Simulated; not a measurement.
# K₄Br₂O: crystal structure

K₄Br₂O, tetragonal, space group I4/mmm (No. 139), a = 5.118 Å and c = 16.383 Å. The picture shows the structure after relaxing cell and atoms with PBEsol.

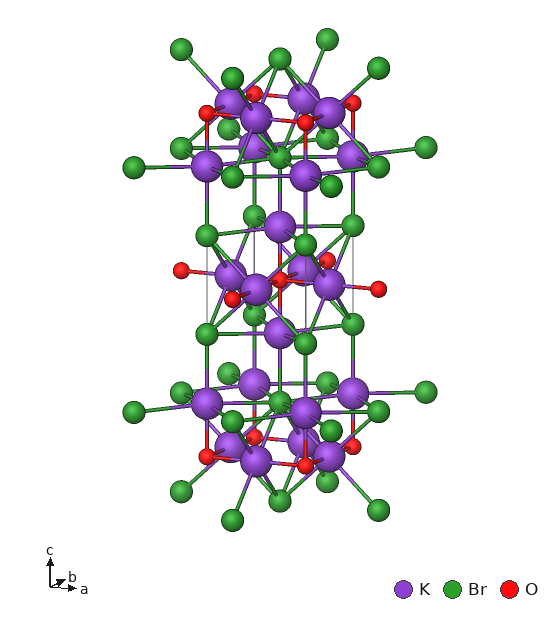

Atoms beyond the cell are drawn where they complete the neighbours of those inside.

Of the 8 K atoms in the cell, 4 have five Br and one O neighbours, one at 2.53 Å and five at 3.30–3.62 Å, at the corners of a distorted octahedron. The other 4 have four Br and two O neighbours, two at 2.56 Å and four at 3.48 Å, at the corners of a distorted octahedron. Each Br is bound to nine K. Each O is bound to six K. Taken together, the bonds run through the whole crystal in three dimensions.

With 2 formula units in a cell of 429.2 Å³ the density is 2.57 g/cm³. The run says nothing on whether this crystal structure is the stable one.

Measured cost: 58 s on 1 thread of Arm Neoverse V1, shared host (cell relaxation, PBEsol, K4Br2O, 7 atoms, k-mesh 7×7×7, cutoff 420 eV).
